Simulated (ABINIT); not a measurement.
# KBr (Pm-3m): a self-consistent loop beyond G0W0, cycle by cycle, part 3 of 3

How far does self-consistency move the gap of KBr (Pm-3m)?

ABINIT 10.8.3; LDA and many-body steps on it, plane waves. Known limits of the many-body steps: not at the basis limit; no spin-orbit coupling; coarse k mesh.

So far. Step 12 (evGW, cycle 1): Against G0W0 in ABINIT (2×2×2 mesh, 51 bands, screening to 106.1 eV, Godby-Needs plasmon pole), the gap moves by +0.902 eV. Step 15 (evGW, cycle 2): Against the cycle before, the gap moves by +0.093 eV.

### 16. Screening, 2×2×2 mesh, 51 bands, screening to 106.1 eV

This step: RPA screening on LDA, plane waves, norm-conserving pseudopotentials.

The input, run.abi:

```
acell 3*1.0 Angstrom
rprim 
  4.043499000000 0.000000000000 0.000000000000
  0.000000000000 4.043499000000 0.000000000000
  0.000000000000 0.000000000000 4.043499000000
ntypat 2
znucl 19 35
natom 2
typat 1 2
xred 
  0.000000000000 0.000000000000 0.000000000000
  0.500000000000 0.500000000000 0.500000000000
pp_dirpath "pseudos"
pseudos "K.upf, Br.upf"
ecut 32
ngkpt 2 2 2
nshiftk 1
shiftk 0 0 0
kptopt 1
chksymbreak 0
istwfk *1
occopt 1
irdwfk 1
optdriver 3
nband 51
ecuteps 3.9
inclvkb 2
awtr 1
symchi 1
gwcalctyp 10
mbpt_sciss 3.360 eV
nqptdm 1
qptdm 
  0 0 0
indata_prefix "in"
outdata_prefix "out"
tmpdata_prefix "tmp"
```

Run with:

```bash
$ OMP_NUM_THREADS=1 mpirun -n 4 abinit run.abi > log
```

Numbers of over 12 decimals in the logs are rounded to 6 here.

Output:

```text
.Version 10.8.3 of ABINIT. v10.8.2 released Aug 2026.

 Symmetries : space group Pm -3 m (#221); Bravais cP (primitive cubic)
[... echo of the input left out ...]
== DATASET  1 ==================================================================
-   mpi_nproc: 4, omp_nthreads: 1 (-1 if OMP is not activated)

--- !DatasetInfo
iteration_state: {dtset: 1, }
dimensions: {natom: 2, nkpt: 4, mband: 51, nsppol: 1, nspinor: 1, nspden: 1, mpw: 3900, }
cutoff_energies: {ecut:  32.0, pawecutdg:  -1.0, }
[...]
[... chi0 elements left out ...]
 For q-point:  0.000010 0.000020 0.000030
  dielectric constant =   2.8766
  dielectric constant without local fields =   3.2649

  Average fulfillment of the sum rule on Im[epsilon] for q-point    1 :     68.53  [%]
[... wings left out ...]
== END DATASET(S) ==============================================================
================================================================================

 -outvars: echo values of variables after computation  --------
           etotal      0.0000000000E+00
            nband          51
             nkpt           4
          spgroup         221
 [... the other variables as echoed above ...]

 Calculation completed.
```

The job ended after 3 s (4 MPI ranks of Arm Neoverse V1, shared host; peak memory 0.26 GiB).

This step gave:

```
ε∞ with local fields, on this mesh, along the program's q direction : 2.877
the same without local fields                                       : 3.265
plasma frequency                                                    : 18.27 eV
plane waves in the screening matrix                                 : 171
```

This screening uses the functional's bands under a rigid shift, the mean opening of the cycle before.

### 17. Screening, 2×2×2 mesh, 51 bands, screening to 106.1 eV

This step: RPA screening on LDA from quasiparticle energies, plane waves, norm-conserving pseudopotentials.

run.abi, as its differences from that of step 16:

```diff
@@ -29,7 +29,9 @@
 symchi 1
+irdqps 1
 gwcalctyp 10
-mbpt_sciss 3.360 eV
-nqptdm 1
+nqptdm 3
 qptdm 
-  0 0 0
+  0.5000000000 0.0000000000 0.0000000000
+  0.5000000000 0.5000000000 0.0000000000
+  0.5000000000 0.5000000000 0.5000000000
 indata_prefix "in"
```

The input, mrgscr.stdin:

```
2
merged
q0_SCR
out_SCR
1
```

Run with:

```bash
$ OMP_NUM_THREADS=1 mpirun -n 4 abinit run.abi > log; mrgscr < mrgscr.stdin
```

Output:

```text
.Version 10.8.3 of ABINIT. v10.8.2 released Aug 2026.

 Symmetries : space group Pm -3 m (#221); Bravais cP (primitive cubic)
[... echo of the input left out ...]
== DATASET  1 ==================================================================
-   mpi_nproc: 4, omp_nthreads: 1 (-1 if OMP is not activated)

--- !DatasetInfo
iteration_state: {dtset: 1, }
dimensions: {natom: 2, nkpt: 4, mband: 51, nsppol: 1, nspinor: 1, nspden: 1, mpw: 3900, }
cutoff_energies: {ecut:  32.0, pawecutdg:  -1.0, }
[...]
q-point number  1        q = ( 0.500000, 0.000000, 0.000000) [r.l.u.]
--------------------------------------------------------------------------------
[... chi0 elements left out ...]
  Average fulfillment of the sum rule on Im[epsilon] for q-point    2 :     82.55  [%]

--------------------------------------------------------------------------------
  q-point number  2        q = ( 0.500000, 0.500000, 0.000000) [r.l.u.]
--------------------------------------------------------------------------------
[... chi0 elements left out ...]
  Average fulfillment of the sum rule on Im[epsilon] for q-point    3 :     77.50  [%]

 [... 1 further q-points ...]
```

It took 2.8 s on 4 MPI ranks; peak memory 0.1 GiB.

This step gave:

```yaml
plasma_frequency: 18.27 eV
plane_waves_in_the_screening_matrix: 171
```

This screening reads the quasiparticle levels of the cycle before.

### 18. evGW, cycle 3

This step: evGW on LDA, plane waves, norm-conserving pseudopotentials.

run.abi, as its differences from that of step 17:

```diff
@@ -23,12 +23,10 @@
 irdwfk 1
-optdriver 3
+optdriver 4
 nband 51
-ecuteps 3.9
-inclvkb 2
-awtr 1
-symchi 1
-irdqps 1
 gwcalctyp 10
-nqptdm 3
-qptdm 
+ecutsigx 32
+symsigma 1
+nkptgw 4
+kptgw 
+  0.0000000000 0.0000000000 0.0000000000
   0.5000000000 0.0000000000 0.0000000000
@@ -36,2 +34,11 @@
   0.5000000000 0.5000000000 0.5000000000
+bdgw 
+  1 14
+  1 14
+  1 14
+  1 14
+ecuteps 3.9
+irdscr 1
+ppmodel 1
+irdqps 1
 indata_prefix "in"
```

Run with:

```bash
$ OMP_NUM_THREADS=1 mpirun -n 4 abinit run.abi > log
```

Output:

```text
.Version 10.8.3 of ABINIT. v10.8.2 released Aug 2026.

 Symmetries : space group Pm -3 m (#221); Bravais cP (primitive cubic)
[... echo of the input left out ...]
== DATASET  1 ==================================================================
-   mpi_nproc: 4, omp_nthreads: 1 (-1 if OMP is not activated)

--- !DatasetInfo
iteration_state: {dtset: 1, }
dimensions: {natom: 2, nkpt: 4, mband: 51, nsppol: 1, nspinor: 1, nspden: 1, mpw: 3900, }
cutoff_energies: {ecut:  32.0, pawecutdg:  -1.0, }
[...]
.  kptgw no:  2; Maximum DeltaE = (  -2.632  -0.025) for band index:  1
.  kptgw no:  3; Maximum DeltaE = (  -2.855   0.006) for band index:  1
.  kptgw no:  4; Maximum DeltaE = (   0.362  -1.059) for band index:  1

== END DATASET(S) ==============================================================
================================================================================

 -outvars: echo values of variables after computation  --------
           etotal      0.0000000000E+00
            nband          51
             nkpt           4
          spgroup         221
 [... the other variables as echoed above ...]

 Calculation completed.
```

Wall time 9.7 s (4 MPI ranks); peak memory 0.69 GiB; 38 s of CPU time.

This step gave:

```
quasiparticle gap on the mesh                         : 6.747 eV
gap of the density functional on the mesh             : 3.473 eV
k of the valence top                                  : 0.5, 0.5, 0
k of the conduction bottom                            : 0, 0, 0
least direct quasiparticle gap on the computed points : 7.047 eV
```

Against the cycle before, the gap moves by +0.011 eV.

### 19. Screening, 2×2×2 mesh, 51 bands, screening to 106.1 eV

This step: RPA screening on LDA, plane waves, norm-conserving pseudopotentials.

run.abi, as its differences from that of step 18:

```diff
@@ -23,22 +23,13 @@
 irdwfk 1
-optdriver 4
+optdriver 3
 nband 51
+ecuteps 3.9
+inclvkb 2
+awtr 1
+symchi 1
 gwcalctyp 10
-ecutsigx 32
-symsigma 1
-nkptgw 4
-kptgw 
-  0.0000000000 0.0000000000 0.0000000000
-  0.5000000000 0.0000000000 0.0000000000
-  0.5000000000 0.5000000000 0.0000000000
-  0.5000000000 0.5000000000 0.5000000000
-bdgw 
-  1 14
-  1 14
-  1 14
-  1 14
-ecuteps 3.9
-irdscr 1
-ppmodel 1
-irdqps 1
+mbpt_sciss 3.369 eV
+nqptdm 1
+qptdm 
+  0 0 0
 indata_prefix "in"
```

Output:

```text
.Version 10.8.3 of ABINIT. v10.8.2 released Aug 2026.

 Symmetries : space group Pm -3 m (#221); Bravais cP (primitive cubic)
[... echo of the input left out ...]
== DATASET  1 ==================================================================
-   mpi_nproc: 4, omp_nthreads: 1 (-1 if OMP is not activated)

--- !DatasetInfo
iteration_state: {dtset: 1, }
dimensions: {natom: 2, nkpt: 4, mband: 51, nsppol: 1, nspinor: 1, nspden: 1, mpw: 3900, }
cutoff_energies: {ecut:  32.0, pawecutdg:  -1.0, }
[...]
[... chi0 elements left out ...]
 For q-point:  0.000010 0.000020 0.000030
  dielectric constant =   2.8751
  dielectric constant without local fields =   3.2629

  Average fulfillment of the sum rule on Im[epsilon] for q-point    1 :     68.56  [%]
[... wings left out ...]
== END DATASET(S) ==============================================================
================================================================================

 -outvars: echo values of variables after computation  --------
           etotal      0.0000000000E+00
            nband          51
             nkpt           4
          spgroup         221
 [... the other variables as echoed above ...]

 Calculation completed.
```

Run time: 2.9 s. Hardware: 4 MPI ranks; peak memory 0.11 GiB.

This step gave:

* ε∞ with local fields, on this mesh, along the program's q direction: 2.875
* the same without local fields: 3.263
* plasma frequency: 18.27 eV
* plane waves in the screening matrix: 171

This screening uses the functional's bands under a rigid shift, the mean opening of the cycle before.

### 20. Screening, 2×2×2 mesh, 51 bands, screening to 106.1 eV

This step: RPA screening on LDA from quasiparticle energies, plane waves, norm-conserving pseudopotentials.

run.abi, as its differences from that of step 19:

```diff
@@ -29,7 +29,9 @@
 symchi 1
+irdqps 1
 gwcalctyp 10
-mbpt_sciss 3.369 eV
-nqptdm 1
+nqptdm 3
 qptdm 
-  0 0 0
+  0.5000000000 0.0000000000 0.0000000000
+  0.5000000000 0.5000000000 0.0000000000
+  0.5000000000 0.5000000000 0.5000000000
 indata_prefix "in"
```

mrgscr.stdin is that of step 17.

Run with:

```bash
$ OMP_NUM_THREADS=1 mpirun -n 4 abinit run.abi > log; mrgscr < mrgscr.stdin
```

Output:

```text
.Version 10.8.3 of ABINIT. v10.8.2 released Aug 2026.

 Symmetries : space group Pm -3 m (#221); Bravais cP (primitive cubic)
[... echo of the input left out ...]
== DATASET  1 ==================================================================
-   mpi_nproc: 4, omp_nthreads: 1 (-1 if OMP is not activated)

--- !DatasetInfo
iteration_state: {dtset: 1, }
dimensions: {natom: 2, nkpt: 4, mband: 51, nsppol: 1, nspinor: 1, nspden: 1, mpw: 3900, }
cutoff_energies: {ecut:  32.0, pawecutdg:  -1.0, }
[...]
q-point number  1        q = ( 0.500000, 0.000000, 0.000000) [r.l.u.]
--------------------------------------------------------------------------------
[... chi0 elements left out ...]
  Average fulfillment of the sum rule on Im[epsilon] for q-point    2 :     82.71  [%]

--------------------------------------------------------------------------------
  q-point number  2        q = ( 0.500000, 0.500000, 0.000000) [r.l.u.]
--------------------------------------------------------------------------------
[... chi0 elements left out ...]
  Average fulfillment of the sum rule on Im[epsilon] for q-point    3 :     77.68  [%]

 [... 1 further q-points ...]
```

The job ended after 2.8 s (4 MPI ranks; peak memory 0.1 GiB).

This step gave:

| Quantity | Value |
| --- | --- |
| plasma frequency | 18.27 eV |
| plane waves in the screening matrix | 171 |

This screening reads the quasiparticle levels of the cycle before.

### 21. evGW, cycle 4

This step: evGW on LDA, plane waves, norm-conserving pseudopotentials.

run.abi, as its differences from that of step 20:

```diff
@@ -23,12 +23,10 @@
 irdwfk 1
-optdriver 3
+optdriver 4
 nband 51
-ecuteps 3.9
-inclvkb 2
-awtr 1
-symchi 1
-irdqps 1
 gwcalctyp 10
-nqptdm 3
-qptdm 
+ecutsigx 32
+symsigma 1
+nkptgw 4
+kptgw 
+  0.0000000000 0.0000000000 0.0000000000
   0.5000000000 0.0000000000 0.0000000000
@@ -36,2 +34,11 @@
   0.5000000000 0.5000000000 0.5000000000
+bdgw 
+  1 14
+  1 14
+  1 14
+  1 14
+ecuteps 3.9
+irdscr 1
+ppmodel 1
+irdqps 1
 indata_prefix "in"
```

Run with:

```bash
$ OMP_NUM_THREADS=1 mpirun -n 4 abinit run.abi > log
```

Output:

```text
.Version 10.8.3 of ABINIT. v10.8.2 released Aug 2026.

 Symmetries : space group Pm -3 m (#221); Bravais cP (primitive cubic)
[... echo of the input left out ...]
== DATASET  1 ==================================================================
-   mpi_nproc: 4, omp_nthreads: 1 (-1 if OMP is not activated)

--- !DatasetInfo
iteration_state: {dtset: 1, }
dimensions: {natom: 2, nkpt: 4, mband: 51, nsppol: 1, nspinor: 1, nspden: 1, mpw: 3900, }
cutoff_energies: {ecut:  32.0, pawecutdg:  -1.0, }
[...]
.  kptgw no:  2; Maximum DeltaE = (   0.146  -0.632) for band index:  1
.  kptgw no:  3; Maximum DeltaE = (   0.585  -0.447) for band index:  1
.  kptgw no:  4; Maximum DeltaE = (  -2.291  -0.230) for band index:  1

== END DATASET(S) ==============================================================
================================================================================

 -outvars: echo values of variables after computation  --------
           etotal      0.0000000000E+00
            nband          51
             nkpt           4
          spgroup         221
 [... the other variables as echoed above ...]

 Calculation completed.
```

Elapsed: 9.1 s, on 4 MPI ranks; peak memory 0.72 GiB; 36 s of CPU time.

This step gave:

* quasiparticle gap on the mesh: 6.748 eV
* gap of the density functional on the mesh: 3.473 eV
* k of the valence top: 0.5, 0.5, 0
* k of the conduction bottom: 0, 0, 0
* least direct quasiparticle gap on the computed points: 7.049 eV

Against the cycle before, the gap moves by +0.001 eV.

### 22. Side by side

Times are wall times on 4 MPI ranks of Arm Neoverse V1, shared host, good to a factor of about two. A run's time includes the screening step that it read.

| run | mesh | bands | screening cutoff (eV) | DFT gap (eV) | gap on the mesh (eV) | direct (eV) | ε∞ used | time |
| --- | --- | --- | --- | --- | --- | --- | --- | --- |
| G0W0 | 2×2×2 | 51 | 106.1 | 3.473 | 5.741 | 6.039 | 3.76 | 7 s |
| evGW0, cycle 1 | 2×2×2 | 51 | 106.1 | 3.473 | 6.216 | 6.521 | 3.76 | 12 s |
| evGW0, cycle 2 | 2×2×2 | 51 | 106.1 | 3.473 | 6.083 | 6.385 | 3.76 | 12 s |
| evGW0, cycle 3 | 2×2×2 | 51 | 106.1 | 3.473 | 6.105 | 6.405 | 3.76 | 12 s |
| evGW0, cycle 4 | 2×2×2 | 51 | 106.1 | 3.473 | 6.082 | 6.387 | 3.76 | 12 s |
| evGW0, cycle 5 | 2×2×2 | 51 | 106.1 | 3.473 | 6.102 | 6.402 | 3.76 | 12 s |
| evGW, cycle 1 | 2×2×2 | 51 | 106.1 | 3.473 | 6.643 | 6.944 | 2.99 | 15 s |
| evGW, cycle 2 | 2×2×2 | 51 | 106.1 | 3.473 | 6.736 | 7.037 | 2.89 | 15 s |
| evGW, cycle 3 | 2×2×2 | 51 | 106.1 | 3.473 | 6.747 | 7.047 | 2.88 | 16 s |
| evGW, cycle 4 | 2×2×2 | 51 | 106.1 | 3.473 | 6.748 | 7.049 | 2.88 | 15 s |

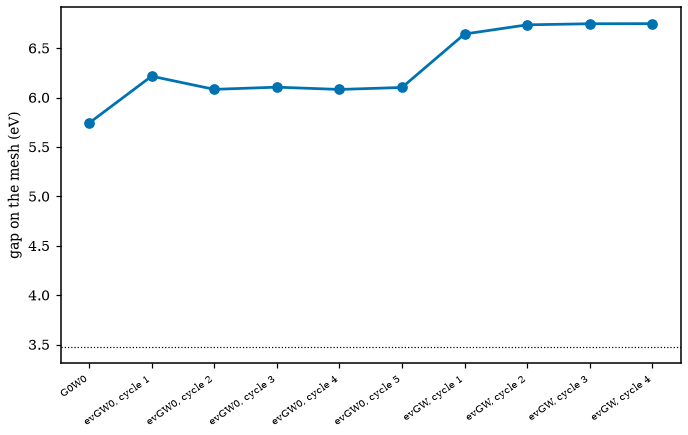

The gap through the cycles; the dotted line is the starting gap.

### 23. Results

- G0W0: 5.741 eV
- evGW0, cycle 1: 6.216 eV
- evGW0, cycle 2: 6.083 eV
- evGW0, cycle 3: 6.105 eV
- evGW0, cycle 4: 6.082 eV
- evGW0, cycle 5: 6.102 eV
- evGW, cycle 1: 6.643 eV
- evGW, cycle 2: 6.736 eV
- evGW, cycle 3: 6.747 eV
- evGW, cycle 4: 6.748 eV
- known limits: not at the basis limit; no spin-orbit coupling; coarse k mesh

Only the bands that the input lists are updated; the others, empty or deep, keep the functional's energies or take a rigid shift. The evGW loop starts from the last levels of evGW0, so its cycles and time come on top of those. evGW0 ends at 6.10 eV, +0.36 eV from G0W0, after 5 cycles that took 46 s beside the first screening; the last moved the gap by 0.020 eV. evGW ends at 6.75 eV, +1.01 eV from G0W0, after 4 cycles that took 60 s beside the first screening; the last moved the gap by 0.001 eV. The first cycle of evGW0 takes the full correction, without the factor Z, so it overshoots the one-shot value. Bands and cutoff are finite, so the gap is not at the basis limit. The miss can reach some tenths of an eV and take either sign; the mesh is an error of its own. The 2×2×2 mesh is coarse for this cell, which bears on the long-range parts of exchange and screening. In the updated screening the q = 0 part is built from Kohn-Sham bands under a rigid shift, the other q from the quasiparticle levels. The many-body steps are scalar-relativistic: spin-orbit coupling is not in them.

[Paths, hosts, dates, memory and timing lines, banners, echoed tables and standing remarks are left out of the program output.]

[Logs are printed without paths, hosts, clocks, repeated set-up lines and the standing remarks that a program may print on its own settings, such as how far it seeks lower states.]

[Runs of the session that timed out or met a known fault of the program may be left out.]

[Hosts, paths, dates, database ids (printed as entryN), source tags and the programs' standing remarks are cut or masked in the printed files.]

[G0W0 gaps are taken among the corrected bands and points alone; a level outside them can change the order at an edge.]

[Where the unnamed code stands beside ABINIT at settings called matched, ABINIT's density can come from a denser mesh and the files from another edition; pairs whose starting gaps differed by over 0.03 eV were left out, so agreement reads better than it is.]
